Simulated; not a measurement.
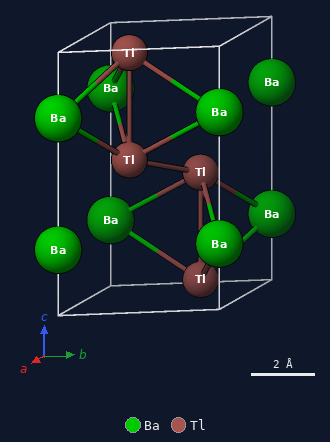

The input geometry (ball-and-stick view of the cell of the calculation, seen slightly off an axis). Near neighbours in the crystal (not all of them lie inside the picture): Ba has 6 Tl at 3.53 Å; Tl has 3 Ba at 3.53 Å and 4 Tl at 3.16 to 3.52 Å.

## Single-point calculation, with input and output: BaTl$_{2}$

System: BaTl$_{2}$ (6 atoms in the cell).
Method: DFT PBE, scalar-relativistic, plane waves, PAW, no spin polarisation.

The structure derives from a Materials Project entry.

**The program's output**
```
scf.n_extra_bands = 6 over 36 filled bands (N_el = 72.0): the run solves 42 bands
Engine: dft, aarch64-unknown-linux-gnu
Pseudopotentials: kind: paw
Pseudopotential: Ba, paw, valence charge 10, recommended cutoff 420 eV (normal), Ba.paw
Pseudopotential: Tl, paw, valence charge 13, recommended cutoff 420 eV (normal), Tl.paw
Functional definition: PBE
  parameter kappa = 0.804
  parameter beta = 0.06672455060314922
  exchange = pbe_x(kappa = kappa, mu = beta*pi^2/3)
  correlation = pbe_c(beta = beta)
Crystal: 6 atoms, lattice volume = 209.432 Å³
Basis set: ecut = 420 eV, 4043 PW (Γ), exchange–correlation on 72×72×120 points (8 copies of the dense FFT grid, shifted against one another)
Bands: 42, of which v1, the nominal top of the filled ones, is band 36 counted from 1 (35 counted from 0)
Symmetry: 24 space group operations
Space group: P63/mmc (ITA 194), of the structure as read, at distance tolerance 5.9e-5 Å
k-points: 36 of 324
Non-local potential: Ba, projectors of the file, l = 0: 3, l = 1: 2, l = 2: 2, l = 3: 2
Non-local potential: Tl, projectors of the file, l = 0: 2, l = 1: 2, l = 2: 2, l = 3: 1
PAW form: soft (Blöchl's): semilocal exchange-correlation on the pseudo side does not see the compensation charge
PAW one-centre angular grid: Ba, 194 points (default); XC on 64 Gauss nodes
PAW one-centre angular grid: Tl, 590 points (default); XC on 64 Gauss nodes
Initial density: read from a saved state, or passed on in memory by an earlier SCF of this step, an earlier step, the calling program or the single point that the run made first
Stability of the state it starts from, as read at its close in the unpolarized treatment: not read negative (Ritz values of 1 − χ₀K, real part plus size of imaginary part, from 1.0 to 1.2, by its mixing steps under the symmetry group of the SCF that read it)
Initial wavefunctions: pseudopotential atomic-orbital guess
Functional: x = pbe(κ = 0.804, μ = 0.2195149727645171), c = pbe(β = 0.06672455060314922)
iter 1 solved again at ethr=3.74e-7 eV; its pass at ethr=3.10e-3 eV (dr2=2.69e-4 eV) is discarded
SCF iter   1: F=—  HF=-57678.066526 eV  |F-HF|=—  |Δ(HF+E_count)|=         —  Δρ=2.52e-6  dr2=2.90e-8  ethr=3.74e-7  ⟨swp⟩=3.0  Hψ=11673  notcnv=0
eigensolver tolerance schedule: the retry pair's looser diagonalisation over-reported the residual by 9301.24 of it (diagonalisation noise at an unbounded share of the residual, at the tolerance the schedule requests for it); recorded, not acted on — ethr = c·dr2/N_el stays at c = 1.0e-1
preconditioner: auto → Kerker (q_TF=auto, 2.284 Å⁻¹)  [metal: Δε(μ)=0.072 eV  Ē_g=11.526 eV  σ=0.050 eV  W_gap=0.49  n_scr=36 (ndim 8)  ℏωp=21.2 eV  f_vac=0.000  D(μ)=1.60/eV (n_scr^D=2)]
SCF iter   2: F=—  HF=-57678.066599 eV  |F-HF|=—  |Δ(HF+E_count)|=   7.30e-5  Δρ=1.75e-6  dr2=1.57e-8  ethr=4.02e-11  ⟨swp⟩=8.4  Hψ=7881  notcnv=0
SCF iter   3: F=-57678.066599 eV  HF=-57678.066599 eV  |F-HF|=3.27e-10  |Δ(HF+E_count)|=   4.15e-9  Δρ=5.95e-7  dr2=1.32e-9  ethr=2.19e-11  ⟨swp⟩=2.0  Hψ=5676  notcnv=0
SCF 1 converged in 3 iterations: F = -57678.066599 eV  dr2 = 1.32e-9
  greatest PAW one-centre occupation: 0.961 electrons in one spin orbital (limit 2), on the Tl atom at site 5 (counted from 0), in its partial waves of l = 2
NSCF: frozen V_eff on 34 k-points
SCF converged after 3 iterations
Free energy (F): -57678.066599 eV
Harris-Foulkes:  -57678.066599 eV  (|F-HF|=3.27e-10)
Internal energy: -57678.064596 eV  (E = F + TS)
E sigma→0 (E₀):  -57678.065597 eV
Entropy (-TS):   -0.002003 eV (-0.334 meV/atom)
Fermi energy:    9.310278 eV
--- Per-component energies (eV) ---
  E_band       = -120.841963
  E_kinetic    = 1676.232250
  E_local      = -4695.512461  (includes V_loc(G=0)·N_el)
  E_nonlocal   = 1380.211050
  E_hartree    = 1764.332890
  E_xc         = -1258.073077
  E_vxc        = -839.630605  (∫ρ·V_xc dr)
  E_paw        = -51113.373082  (= ΣΔE_a)
  E_vpaw       = -1170.807315  (= ΣTr[D̂ρ^β])
  E_aug_tail   = 0.000132  (compensation charges beyond the density's cutoff)
  E_ewald      = -5431.882298
  E_smearing   = -0.002003  (= −TS)
  E_closure    = -0.000000  (closes the sum)
  Σ components = -57678.066599   (vs F -57678.066599, Δ=0.00e0)
--- Forces (eV/Å), atoms counted from 1 ---
  atom   1  Ba    -0.00000000    -0.00000000     0.00000000
  atom   2  Ba    -0.00000000     0.00000000     0.00000000
  atom   3  Tl    -0.00000000    -0.00000000     0.02208671
  atom   4  Tl    -0.00000000     0.00000000     0.02208671
  atom   5  Tl     0.00000000     0.00000000    -0.02208671
  atom   6  Tl     0.00000000    -0.00000000    -0.02208671
  max |Σ_I F_I| component: 2.54e-17 eV/Å
--- Band table (eV; the first three rows and the last of 36) ---
  k-point 0: bands = ["-19.0066", "-18.9833", "-4.5763", "-4.3006", "-4.3006", "-4.2553", "-4.2553", "-4.1284", "-2.3707", "-2.3707", "-2.3326", "-2.3326", "-2.3308", "-2.3155", "-2.3155", "-2.2699", "-2.2699", "-2.1567", "-2.1026", "-1.9538", "-1.9538", "-1.9465", "-1.9465", "-1.9091", "-1.9046", "-1.9046", "-1.8926", "-1.8926", "0.7910", "2.1086", "4.6365", "6.8301", "8.1138", "8.3777", "8.3777", "9.5349", "10.0223", "10.0223", "10.1965", "10.1965", "10.9756", "10.9756"]
  k-point 1: bands = ["-19.0032", "-18.9867", "-4.5159", "-4.2940", "-4.2940", "-4.2619", "-4.2619", "-4.2000", "-2.3698", "-2.3698", "-2.3322", "-2.3322", "-2.3177", "-2.3177", "-2.3125", "-2.2719", "-2.2719", "-2.2045", "-2.0515", "-1.9475", "-1.9475", "-1.9365", "-1.9365", "-1.9296", "-1.9103", "-1.9103", "-1.9008", "-1.9008", "0.9366", "1.8302", "5.0227", "6.5125", "8.3173", "8.5177", "8.5177", "9.5270", "9.5369", "9.5369", "10.3523", "10.3523", "11.1116", "11.2142"]
  k-point 2: bands = ["-18.9950", "-18.9950", "-4.3636", "-4.3636", "-4.2780", "-4.2780", "-4.2780", "-4.2780", "-2.3572", "-2.3572", "-2.3572", "-2.3572", "-2.2900", "-2.2900", "-2.2900", "-2.2900", "-2.2654", "-2.2654", "-1.9832", "-1.9832", "-1.9277", "-1.9277", "-1.9277", "-1.9277", "-1.9185", "-1.9185", "-1.9185", "-1.9185", "1.3288", "1.3288", "5.7974", "5.7974", "8.9097", "8.9097", "8.9235", "8.9235", "8.9235", "8.9235", "10.7857", "10.7857", "10.7857", "10.7857"]
  k-point 35: bands = ["-18.9912", "-18.9912", "-4.3357", "-4.3357", "-4.3340", "-4.3340", "-4.3317", "-4.3317", "-2.4944", "-2.4944", "-2.3790", "-2.3790", "-2.3185", "-2.3185", "-2.1981", "-2.1981", "-2.1423", "-2.1423", "-2.1177", "-2.1177", "-2.0290", "-2.0290", "-1.9734", "-1.9734", "-1.8538", "-1.8538", "-1.7510", "-1.7510", "2.8299", "2.8299", "3.3409", "3.3409", "7.5966", "7.5966", "8.5967", "8.5967", "10.1093", "10.1093", "11.6901", "11.6901", "11.7656", "11.7656"]
--- Band densities, each state counted as filled ---
  window                                       electrons  max residual (eV)  cut levels
  e_range: [-0.25, 0.25]                        0.858025             1.2e-4           0
  e_range: [-1.2, 0]                            5.117284             2.2e-6           0
  e_range: [0, 1.2]                             4.351852             6.3e-5           0
  e_range: [-8.54, -5.68]                       5.024691             4.2e-7           0
  e_range: [-5.68, -2.84]                       2.956790             3.7e-7           0
  e_range: [-11.87, -11.01]                    40.000000             8.1e-8           0
  e_range: [-13.92, -13.41]                    12.000000             7.0e-7           0
```

The run was set up as follows.

**Input file**
```yaml
crystal:
  lattice:
    - [5.294107463, 0.0, 0.0]
    - [-2.6470537315, 4.5848315533, 0.0]
    - [0.0, 0.0, 8.62833932]
  atoms:
    - { symbol: Ba, position: [0.0, 0.0, 0.25] }
    - { symbol: Ba, position: [0.0, 0.0, 0.75] }
    - { symbol: Tl, position: [0.33333333, 0.66666667, 0.45373435] }
    - { symbol: Tl, position: [0.66666667, 0.33333333, 0.95373435] }
    - { symbol: Tl, position: [0.66666667, 0.33333333, 0.54626565] }
    - { symbol: Tl, position: [0.33333333, 0.66666667, 0.04626565] }
basis:
  ecutwfc: 420
  fft_grid_basis: typed
kpoints:
  mp_grid: { grid: [9, 9, 4] }
hamiltonian:
  xc: pbe
  pseudopotentials: { kind: paw }
scf:
  occupations: { method: gaussian, width: 0.05 }
  n_extra_bands: 6
output:
  forces: true
  stress: false
  eigenvalues: true
  bader: false
  write_density: false
  volumetric_format: npy
  band_densities:
    - { e_range: [-0.25, 0.25] }
    - { e_range: [-1.2, 0.0] }
    - { e_range: [0.0, 1.2] }
    - { e_range: [-8.54, -5.68] }
    - { e_range: [-5.68, -2.84] }
    - { e_range: [-11.87, -11.01] }
    - { e_range: [-13.92, -13.41] }
  dos:
    e_range: [-30, 8]
    de: 0.02
    method: { smearing: { sigma: 0.03, scheme: gaussian } }
    projected: { site_lists: { Ba: [Ba], Tl: [Tl] } }
checkpoint:
  read: start.run
  write: ck
  compress: false
  write_wavefunctions: false
  write_every: 100000
```

Run as:
```bash
dft run input.yaml --threads 2 --pin off --max-ram 4096MiB --backend cpu --events-out ev --progress --plain --runs-dir out
```

**Summary**

```csv
quantity,value
outcome,converged
space group (tolerance 0.01 Å),P6₃/mmc (194)
electrons treated,72
free energy,−57678.0666 eV
Fermi energy,9.310 eV
gap on the k-point mesh,none (metallic)
largest force (length of the vector),0.022 eV/Å
hardware,"2 threads of Arm Neoverse N1, 98 GiB of memory available, shared host"
wall time,29 s (CPU time 56 s)
peak memory,0.59 GiB
```

**Remarks**

Spin–orbit coupling is left out, which matters for Tl.
